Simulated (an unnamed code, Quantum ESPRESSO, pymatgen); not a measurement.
# Which functional reproduces the cell of FeSb2?

A determination of FeSb2 (doi:10.3891/acta.chem.scand.23-3043, 1969; from the Crystallography Open Database) has the symmetry Pnnm by its coordinates and, in the standard setting, a = 5.8328 Å, b = 6.5376 Å, c = 3.1973 Å; the temperature isn't stated. Of 2 other database entries left by a screen for date, conditions and known doubts (one for each paper, copies merged, outliers from papers on other subjects dropped), 1 agrees within 0.3 % on the edges; their volumes differ by -0.5 to +3.0 %. The paper may order the axes otherwise. The database also has entries of this formula in Pnn2, which weren't examined. The runs start from another database entry of the same phase, one of these (a = 5.8230 Å, b = 6.5230 Å, c = 3.1940 Å). The calculations give a static lattice, without the thermal and zero-point expansion that the measured cell holds, so a cell somewhat smaller than measured can be the better one. How near does each level of theory come, and at what cost?

Main program and level: unnamed code; plane-wave DFT, scalar-relativistic, without spin-orbit coupling; levels PBEsol, LDA and r2SCAN, program as each step says.

### 1. Starting point

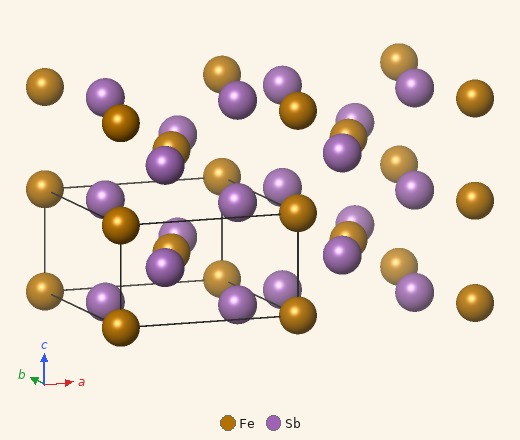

Start, viewed from a free direction; iron orange, antimony purple. 2×1×2 cells are drawn. Some periodic images of atoms are drawn too.

### 2. PBEsol, the base run

PBEsol is the base level; it sets the cell against which the other runs are read. The cutoff is 420 eV.

input.yaml

```yaml
crystal:
  lattice:
    - [5.823, 0.0, 0.0]
    - [0.0, 6.523, 0.0]
    - [0.0, 0.0, 3.194]
  atoms:
    - { symbol: Fe, position: [0.0, 0.0, 0.0], spin: 3.0 }
    - { symbol: Fe, position: [0.5, 0.5, 0.5], spin: 3.0 }
    - { symbol: Sb, position: [0.1882, 0.6437, 0.0] }
    - { symbol: Sb, position: [0.8118, 0.3563, 0.0] }
    - { symbol: Sb, position: [0.6882, 0.8563, 0.5] }
    - { symbol: Sb, position: [0.3118, 0.1437, 0.5] }
magnetization:
  spin_polarized: true
kpoints:
  mp_grid: { grid: [6, 5, 10] }
scf:
  occupations: { method: fermi_dirac, width: 0.05 }
hamiltonian:
  xc: pbesol
  pseudopotentials: { kind: paw, paw: { folder: soft_1 }, xc_functional: pbe }
relax:
  f_tol: 0.01
  max_steps: 60
  cell: { stress_tol: 0.02 }
output:
  forces: true
  stress: true
  write_density: true
  write_potential: true
  elf: true
  volumetric_format: npy
```

The run is started by

```
> dft run input.yaml --threads 4 --pin off --max-ram 10240MiB --backend cpu --events-out ev --progress --plain --runs-dir out
```

Numbers of over 12 decimals in the logs are rounded to 6 here.

The log of the run:

```text
Engine: dft, aarch64-unknown-linux-gnu
Pseudopotentials: kind: paw
Pseudopotential: Fe, paw, valence charge 16, recommended cutoff 420 eV (normal), soft_1/Fe.paw
Pseudopotential: Sb, paw, valence charge 15, recommended cutoff 420 eV (normal), soft_1/Sb.paw
Functional definition: PBEsol
  exchange = pbesol_x
  correlation = pbesol_c
Crystal: 6 atoms, lattice volume = 121.319 Å³
Basis set: ecut = 420 eV, 2381 PW (Γ), exchange–correlation on 80×90×48 points (8 copies of the dense FFT grid, shifted against one another)
Bands: 59, of which v1, the nominal top of the filled ones, is band 46 counted from 1 (45 counted from 0)
Symmetry: 8 space group operations
Space group: Pnnm (ITA 58), of the structure as read, at distance tolerance 5.0e-5 Å
Magnetic group: BNS 58.393 (UNI 491), of the structure as read, at distance tolerance 5.0e-5 Å
k-points: 72 of 300
Non-local potential: Fe, projectors of the file, l = 0: 3, l = 1: 2, l = 2: 3, l = 3: 1
Non-local potential: Sb, projectors of the file, l = 0: 2, l = 1: 2, l = 2: 2, l = 3: 1
PAW form: soft (Blöchl's): semilocal exchange-correlation on the pseudo side does not see the compensation charge
PAW frozen core: Fe, regenerated for the run's functional, and the local potential with it (the file was generated under x = pbe(κ = 0.804, μ = 0.219515), c = pbe(β = 0.066725))
PAW frozen core: Sb, regenerated for the run's functional, and the local potential with it (the file was generated under x = pbe(κ = 0.804, μ = 0.219515), c = pbe(β = 0.066725))
PAW one-centre angular grid: Fe, 590 points (default); XC on 64 Gauss nodes
PAW one-centre angular grid: Sb, 590 points (default); XC on 64 Gauss nodes
Initial density: superposition of atomic densities (chi_scale 0.1, normalization cell)
Starting moments: Σ|m| = 6 μB on 2 of 6 sites
Initial wavefunctions: pseudopotential atomic-orbital guess
Functional: x = pbesol(κ = 0.804, μ = 0.123457), c = pbesol(β = 0.046)
iter 1 solved again at ethr=1.86e-3 eV; its pass at ethr=3.10e-3 eV (dr2=1.71e0 eV) is discarded
SCF iter   1: F=—  HF=-34527.809027 eV  |F-HF|=—  |Δ(HF+E_count)|=         —  Δρ=2.54e-2 (↑2.54e-2 ↓2.39e-2)  dr2=1.73e0  dr2_m=4.00e-1  M=4.018 μB ∫|m|=5.622 μB  β_m=0.30  ethr=1.86e-3  ⟨swp⟩=1.6  Hψ=43303  notcnv=0
Mixer restart at iter 1: flushing history
preconditioner: auto → Kerker (q_TF=auto, 2.605 Å⁻¹)  [metal: Δε(μ)=0.008 eV  Ē_g=20.785 eV  σ=0.050 eV  W_gap=0.04  n_scr=38 (ndim 8)  ℏωp=29.4 eV  f_vac=0.000  D(μ)=4.28/eV (n_scr^D=38)]
spin=Collinear: Kerker preconditioning applied to the charge; magnetization (m = ρ↑ − ρ↓) channel mixes plain (no charge-response kernel on spin).
SCF iter   2: F=—  HF=-34528.430744 eV  |F-HF|=—  |Δ(HF+E_count)|=   6.22e-1  Δρ=2.66e-2 (↑1.79e-2 ↓2.66e-2)  dr2=1.86e0  dr2_m=3.85e-1  M=3.749 μB ∫|m|=5.387 μB  β_m=0.65  ethr=1.86e-3  ⟨swp⟩=1.5  Hψ=8933  notcnv=0
SCF iter   3: F=—  HF=-34529.864095 eV  |F-HF|=—  |Δ(HF+E_count)|=    1.43e0  Δρ=2.81e-2 (↑1.49e-2 ↓2.81e-2)  dr2=1.68e0  dr2_m=4.22e-1  M=3.242 μB ∫|m|=4.938 μB  β_m=0.33  ethr=1.86e-3  ⟨swp⟩=2.7  Hψ=11300  notcnv=0
SCF iter   4: F=—  HF=-34530.431927 eV  |F-HF|=—  |Δ(HF+E_count)|=   5.68e-1  Δρ=1.68e-2 (↑1.67e-2 ↓1.68e-2)  dr2=5.04e-1  dr2_m=2.64e-1  M=2.749 μB ∫|m|=4.390 μB  β_m=0.28  ethr=1.82e-3  ⟨swp⟩=2.4  Hψ=11390  notcnv=0  defer=661
SCF iter   5: F=—  HF=-34530.669071 eV  |F-HF|=—  |Δ(HF+E_count)|=   2.37e-1  Δρ=1.85e-2 (↑1.85e-2 ↓5.75e-3)  dr2=2.76e-1  dr2_m=1.19e-1  M=2.350 μB ∫|m|=3.838 μB  β_m=0.88  ethr=5.48e-4  ⟨swp⟩=2.7  Hψ=12278  notcnv=0  defer=659
SCF iter   6: F=—  HF=-34530.780855 eV  |F-HF|=—  |Δ(HF+E_count)|=         —  Δρ=6.65e-3 (↑6.65e-3 ↓4.22e-3)  dr2=3.28e-2  dr2_m=2.91e-2  M=1.660 μB ∫|m|=2.545 μB  β_m=0.88  ethr=3.00e-4  ⟨swp⟩=2.9  Hψ=13736  notcnv=0  defer=679
Mixer restart at iter 6: flushing history
SCF iter   7: F=—  HF=-34530.789909 eV  |F-HF|=—  |Δ(HF+E_count)|=   9.05e-3  Δρ=8.71e-3 (↑3.88e-3 ↓8.71e-3)  dr2=1.38e-1  dr2_m=8.22e-3  M=1.622 μB ∫|m|=2.426 μB  β_m=0.87  ethr=3.56e-5  ⟨swp⟩=2.1  Hψ=16482  notcnv=0  defer=675
SCF iter   8: F=—  HF=-34530.808496 eV  |F-HF|=—  |Δ(HF+E_count)|=   1.86e-2  Δρ=9.15e-3 (↑9.15e-3 ↓2.10e-3)  dr2=6.03e-2  dr2_m=2.92e-2  M=1.500 μB ∫|m|=2.267 μB  β_m=0.20  ethr=3.56e-5  ⟨swp⟩=2.8  Hψ=17645  notcnv=0  defer=677
SCF iter   9: F=—  HF=-34530.788241 eV  |F-HF|=—  |Δ(HF+E_count)|=   2.03e-2  Δρ=4.14e-3 (↑4.14e-3 ↓3.08e-3)  dr2=1.61e-3  dr2_m=1.38e-2  M=1.493 μB ∫|m|=2.242 μB  β_m=0.65  ethr=3.56e-5  ⟨swp⟩=2.0  Hψ=16323  notcnv=0  defer=683
SCF iter  10: F=—  HF=-34530.788937 eV  |F-HF|=—  |Δ(HF+E_count)|=   6.96e-4  Δρ=4.16e-3 (↑4.16e-3 ↓2.14e-3)  dr2=5.33e-3  dr2_m=1.06e-2  M=1.292 μB ∫|m|=1.973 μB  β_m=0.45  ethr=1.75e-6  ⟨swp⟩=2.2  Hψ=16274  notcnv=0  defer=683
SCF iter  11: F=-34530.781849 eV  HF=-34530.796381 eV  |F-HF|=1.45e-2  |Δ(HF+E_count)|=   7.44e-3  Δρ=7.48e-3 (↑7.48e-3 ↓4.14e-3)  dr2=1.40e-2  dr2_m=3.63e-2  M=0.939 μB ∫|m|=1.521 μB  β_m=0.31  ethr=1.75e-6  ⟨swp⟩=2.2  Hψ=15853  notcnv=0  defer=684
[...]
SCF 1 converged in 28 iterations: F = -34530.818276 eV  dr2 = 1.27e-9
  greatest PAW one-centre occupation: 1.000 electrons in one spin orbital (limit 2), on the Fe atom at site 1 (counted from 0), in its partial waves of l = 1
relax step   1: F+E_penalty+E_count = -34530.81827639 eV  Δ(F+E_penalty+E_count) = +0.000e0 eV  max|allowed force component| = 2.696e-1 eV/Å  Δτ_max = 0.0000 Å  P = -4.903 GPa  Ω = 121.319 Å³  (28 SCF iters, dr2 threshold 1.00e-7 eV, accepted)
[...]
relax step   2: F+E_penalty+E_count = -34530.85232489 eV  Δ(F+E_penalty+E_count) = -3.405e-2 eV  max|allowed force component| = 2.261e-1 eV/Å  Δτ_max = 0.0453 Å  P = +3.788 GPa  Ω = 112.159 Å³  energy of the carried Pulay correction = +2.624e-3 eV  (11 SCF iters, dr2 threshold 6.00e-7 eV, accepted)
[...]
relax step   3: F+E_penalty+E_count = -34530.92545435 eV  Δ(F+E_penalty+E_count) = -7.313e-2 eV  max|allowed force component| = 2.240e-2 eV/Å  Δτ_max = 0.0281 Å  P = -0.310 GPa  Ω = 116.110 Å³  energy of the carried Pulay correction = +1.467e-3 eV  (10 SCF iters, dr2 threshold 6.00e-7 eV, accepted)
[...]
relax step   4: F+E_penalty+E_count = -34530.92781215 eV  Δ(F+E_penalty+E_count) = -2.358e-3 eV  max|allowed force component| = 1.011e-2 eV/Å  Δτ_max = 0.0057 Å  P = -0.082 GPa  Ω = 115.845 Å³  energy of the carried Pulay correction = +1.544e-3 eV  (8 SCF iters, dr2 threshold 6.00e-7 eV, accepted)
[...]
relax step   5: F+E_penalty+E_count = -34530.92788579 eV  Δ(F+E_penalty+E_count) = -7.364e-5 eV  max|allowed force component| = 2.967e-3 eV/Å  Δτ_max = 0.0006 Å  P = +0.000 GPa  Ω = 115.764 Å³  energy of the carried Pulay correction = +1.567e-3 eV  (9 SCF iters, dr2 threshold 3.67e-8 eV, accepted)
[...]
relax step   6: F+E_penalty+E_count = -34530.92788857 eV  Δ(F+E_penalty+E_count) = -2.779e-6 eV  max|allowed force component| = 1.346e-3 eV/Å  Δτ_max = 0.0002 Å  P = +0.000 GPa  Ω = 115.764 Å³  energy of the carried Pulay correction = +1.567e-3 eV  (8 SCF iters, dr2 threshold 1.10e-9 eV, accepted)
[...]
relax step   7: F+E_penalty+E_count = -34530.92618679 eV  Δ(F+E_penalty+E_count) = +1.702e-3 eV  max|allowed force component| = 1.332e-3 eV/Å  Δτ_max = 0.0000 Å  P = +0.007 GPa  Ω = 115.764 Å³  stress off target by 1.28e-2 GPa  SCF on the basis re-selected at this cell (its energy is not comparable with the rows above)  (12 SCF iters)
basis re-selected at this cell: Δ(F+E_penalty+E_count) = +1.702e-3 eV, ΔP = +0.006 GPa vs the last step (what re-selecting the basis moved, of the pressure what is left beyond the Pulay correction that the steps carried, after the strain that the cell walked since its last selection, with what the two solves' SCF thresholds leave and, on support functions, any second-order correction that the steps lacked; it is no m [...]
SCF converged after 12 iterations
Magnetization: 0.0000 μB (46.0000 up, 46.0000 down)
Absolute magnetization: 0.0000 μB (∫|ρ↑−ρ↓|, with the PAW one-centre terms)
Spin contamination: 0.0000 ħ² per cell (⟨S²⟩ above its minimum at these occupations)
Per-site moments (μB) at R_I (Å): [(2.835847692497393e-10, 1.042027), (2.8358469929702445e-10, 1.042027), (-2.2065825568793812e-11, 1.042027), (-2.206572770469471e-11, 1.042027), (-2.2065525115841626e-11, 1.042027), (-2.2065780300007986e-11, 1.042027)]
Free energy (F): -34530.926187 eV
Harris-Foulkes:  -34530.926187 eV  (|F-HF|=7.28e-12)
Internal energy: -34530.910571 eV  (E = F + TS)
E sigma→0 (E₀):  -34530.918379 eV
Entropy (-TS):   -0.015616 eV (-2.603 meV/atom)
Fermi energy:    14.433567 eV
--- Per-component energies (eV) ---
  E_band       = -925.152269
  E_kinetic    = 1331.302359
  E_local      = -10834.948269  (includes V_loc(G=0)·N_el)
  E_nonlocal   = 2153.761530
  E_hartree    = 4585.174680
  E_xc         = -617.193608
  E_vxc        = -653.257572  (∫ρ·V_xc dr)
  E_paw        = -20580.932528  (= ΣΔE_a)
  E_vpaw       = -2092.358480  (= ΣTr[D̂ρ^β])
  E_aug_tail   = -0.001414  (compensation charges beyond the density's cutoff)
  E_ewald      = -10569.759147
  E_core_change = 1.685824  (= ΣΔE_core)
  E_smearing   = -0.015616  (= −TS)
  E_closure    = 0.000000  (closes the sum)
  Σ components = -34530.926187   (vs F -34530.926187, Δ=0.00e0)
--- Forces (eV/Å), atoms counted from 1 ---
  atom   1  Fe    -0.00000000    -0.00000000    -0.00000000
  atom   2  Fe    -0.00000000    -0.00000000     0.00000000
  atom   3  Sb     0.00064132    -0.00133240    -0.00000000
  atom   4  Sb    -0.00064132     0.00133240     0.00000000
  atom   5  Sb     0.00064132     0.00133240    -0.00000000
  atom   6  Sb    -0.00064132    -0.00133240     0.00000000
  max |Σ_I F_I| component: 7.89e-31 eV/Å
--- Stress (GPa, compression-positive) ---
        0.000711       0.000000      -0.000000
        0.000000       0.012814      -0.000000
       -0.000000      -0.000000       0.006244
  P = ⅓ Tr σ = 0.0066 GPa (0.066 kbar)
--- Band table (eV; the first three rows and the last of 144) ---
  k-point 0 ↑: bands = [... 42 lower, 13.8029, 14.0777, 14.1087, 14.1959, 15.5579, 16.8536, 18.3246, 18.8027, ... 9 higher]
  k-point 1 ↑: bands = [... 42 lower, 13.7869, 13.9744, 14.0450, 14.1842, 15.4569, 15.8695, 18.1978, 18.2151, ... 9 higher]
  k-point 2 ↑: bands = [... 42 lower, 13.7123, 13.7173, 13.8629, 14.1087, 14.5762, 15.6287, 16.4079, 17.0111, ... 9 higher]
  k-point 71 ↓: bands = [... 42 lower, 13.5497, 13.5497, 14.4635, 14.4635, 14.7339, 14.7339, 16.4391, 16.4391, ... 9 higher]
--- Relaxed structure (6 steps of the walk, 6 accepted, 1 SCFs on fresh bases) ---
  F+E_penalty+E_count = -34530.92618679 eV   max|allowed force component| = 1.332e-3 eV/Å   (the final SCF, on the basis selected at the relaxed cell)
  cell:  # Å, volume = 115.7640 Å³
    - [5.772447, 0, 0]
    - [0, 6.429015, 0]
    - [0, 0, 3.119387]
  atoms:
    - { symbol: Fe, position: [1.1326744317282272e-19, 1.994546385072214e-19, 0] }
    - { symbol: Fe, position: [0.5, 0.5, 0.5] }
    - { symbol: Sb, position: [0.191007, 0.646477, 0] }
    - { symbol: Sb, position: [0.808993, 0.353523, 0] }
    - { symbol: Sb, position: [0.691007, 0.853523, 0.5] }
    - { symbol: Sb, position: [0.308993, 0.146477, 0.5] }
```

The job ended after 2.9 min (4 threads of Arm Neoverse V1, shared host; peak memory 0.98 GiB).

The PAW files were generated with PBE; the program regenerates their frozen core and local potential for this functional.

Relaxation path:

| step | energy less that of the first step (eV) | largest force component (eV/Å) | pressure (GPa) | volume (Å³) |
| --- | --- | --- | --- | --- |
| 1 | 0.0000 | 0.2696 | -4.90 | 121.32 |
| 2 | -0.0340 | 0.2261 | 3.79 | 112.16 |
| 3 | -0.1072 | 0.0224 | -0.31 | 116.11 |
| 4 | -0.1095 | 0.0101 | -0.08 | 115.84 |
| 5 | -0.1096 | 0.0030 | 0.00 | 115.76 |
| 6 | -0.1096 | 0.0013 | 0.00 | 115.76 |
| 7* | -0.1079 | 0.0013 | 0.01 | 115.76 |

Relaxation steps marked * repeat the geometry before them on a plane-wave basis chosen anew for their cell, so energy and pressure can jump there.

Forces are held to the 8 operations that the run works with; a distortion that breaks them can't arise in this run.

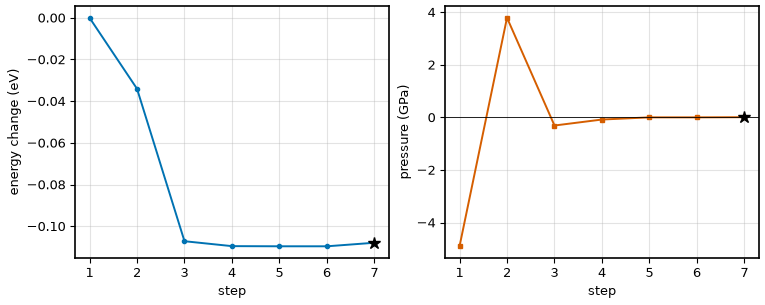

Energy and pressure along the relaxation. Stars mark steps on a basis chosen anew.

| conventional cell, symmetrised | before | after | change |
| --- | --- | --- | --- |
| a (Å) | 5.823 | 5.772 | -0.9 % |
| b (Å) | 6.523 | 6.429 | -1.4 % |
| c (Å) | 3.194 | 3.119 | -2.3 % |
| volume (Å³/atom) | 20.22 | 19.29 | -4.6 % |

The atoms that moved most (Å, as changes of fractional coordinates times the final cell):

| atom | dx | dy | dz | length |
| --- | --- | --- | --- | --- |
| Sb5 | 0.016 | -0.018 | 0.000 | 0.024 |
| Sb6 | -0.016 | 0.018 | 0.000 | 0.024 |
| Sb3 | 0.016 | 0.018 | 0.000 | 0.024 |
| Sb4 | -0.016 | -0.018 | 0.000 | 0.024 |

The relaxed structure:

```xyz
6
Lattice="5.7724 0.0000 0.0000 0.0000 6.4290 0.0000 0.0000 0.0000 3.1194" Properties=species:S:1:pos:R:3 pbc="T T T"
Fe    0.0000    0.0000    0.0000
Fe    2.8862    3.2145    1.5597
Sb    1.1026    4.1562    0.0000
Sb    4.6699    2.2728    0.0000
Sb    3.9888    5.4873    1.5597
Sb    1.7836    0.9417    1.5597
```

Conventional cell: a = 5.7725 Å (-1.03 %), b = 6.4290 Å (-1.66 %), c = 3.1194 Å (-2.44 %); volume 19.294 Å³ an atom; the starting moments died out.

PBEsol: volume error -5.1 %.

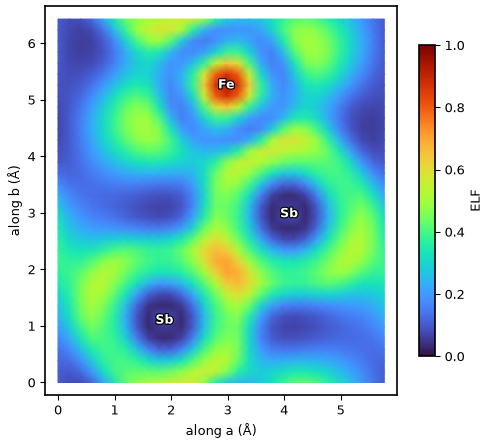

ELF in the ab plane at fractional z = 0.000, with atoms of Fe and Sb within 0.2 Å of it. It is the smooth field of the valence electrons, not physical close to the nuclei. The map starts off the cell's origin, so that atoms lie inside it.

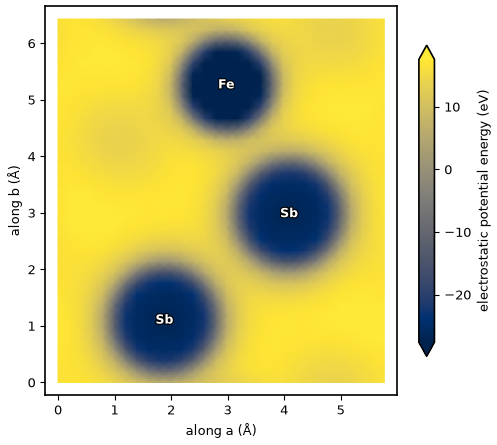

Electrostatic potential energy in the ab plane at fractional z = 0.000, with atoms of Fe and Sb within 0.2 Å of it. With pseudopotentials it is smooth inside the atoms' cores, unlike the true potential. The map starts off the cell's origin, so that atoms lie inside it.

(Continued in part 2 of 2.)

[Logs are printed without paths, hosts, clocks, repeated set-up lines and the standing remarks that a program may print on its own settings, such as how far it seeks lower states.]

[Hosts, paths, dates, database ids (printed as entryN), source tags and the programs' standing remarks are cut or masked in the printed files.]

[Quantum ESPRESSO's closing line is left out.]

[This study's Quantum ESPRESSO runs used version 7.5.]
